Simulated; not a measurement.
# TiTl3: the cost of one run

Program: an electronic-structure code. Level of theory: DFT PBEsol, scalar-relativistic, plane waves, PAW. These are calculated values, not measurements.

1 further run of the same task is left out (set aside as unsound or not needed).

### Step 1. The system as given

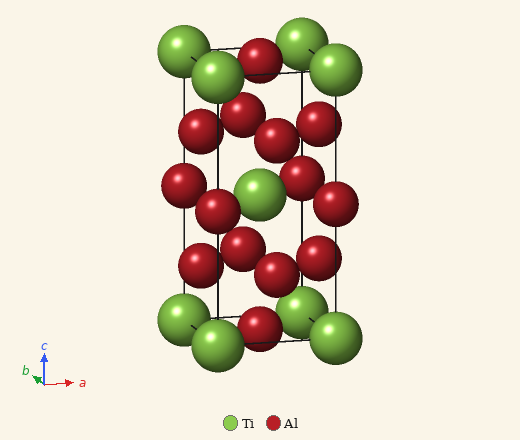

Start, viewed slightly off an axis; titanium green, aluminium red. Atoms on the faces are drawn again on the opposite ones. The cell drawn here is the conventional one.

Structure file:

```cif
data_structure
_symmetry_space_group_name_H-M 'P 1'
_symmetry_Int_Tables_number 1
_cell_length_a 5.0569
_cell_length_b 5.0569
_cell_length_c 5.0569
_cell_angle_alpha 135.671
_cell_angle_beta 135.671
_cell_angle_gamma 64.489
_cell_volume 62.27
loop_
_atom_site_label
_atom_site_type_symbol
_atom_site_fract_x
_atom_site_fract_y
_atom_site_fract_z
_atom_site_occupancy
Ti1 Ti 0.00000 0.00000 0.00000 1
Al1 Al 0.50000 0.50000 0.00000 1
Al2 Al 0.75000 0.25000 0.50000 1
Al3 Al 0.25000 0.75000 0.50000 1
```

It goes back to an entry of the Materials Project, which need not be the stable form.

This cell was relaxed beforehand with the same method: volume 15.57 Å³/atom, gap on the mesh none (metal).

### Step 2. Swap Al → Tl

TiTl3 starts from the relaxed positions of TiAl3, with all lengths scaled by 1.091, a guess from tabulated radii.

### Step 3. A first look at the start (TiTl3)

input.yaml reads:

```yaml
crystal:
  lattice:
    - [-2.0822091413, 2.0822091413, 4.6680589564]
    - [2.0822091413, -2.0822091413, 4.6680589564]
    - [2.0822091413, 2.0822091413, -4.6680589564]
  atoms:
    - { symbol: Ti, position: [0.0, 0.0, 0.0] }
    - { symbol: Tl, position: [0.5, 0.5, 0.0] }
    - { symbol: Tl, position: [0.75, 0.25, 0.5] }
    - { symbol: Tl, position: [0.25, 0.75, 0.5] }
basis:
  ecutwfc: 420
kpoints:
  mp_grid: { grid: [6, 6, 6] }
hamiltonian:
  xc: pbesol
scf:
  occupations: { method: gaussian, width: 0.1 }
output:
  forces: true
  stress: true
  eigenvalues: true
```

The run is started by

```
dft run input.yaml --threads 1 --pin off --max-ram 2560MiB --backend cpu --events-out ev --progress --plain --runs-dir out
```

What time and memory should one allow on 1 thread of Intel Xeon 6975P-C (Granite Rapids), shared host?

About 2 s, with a peak of 0.45 GiB.
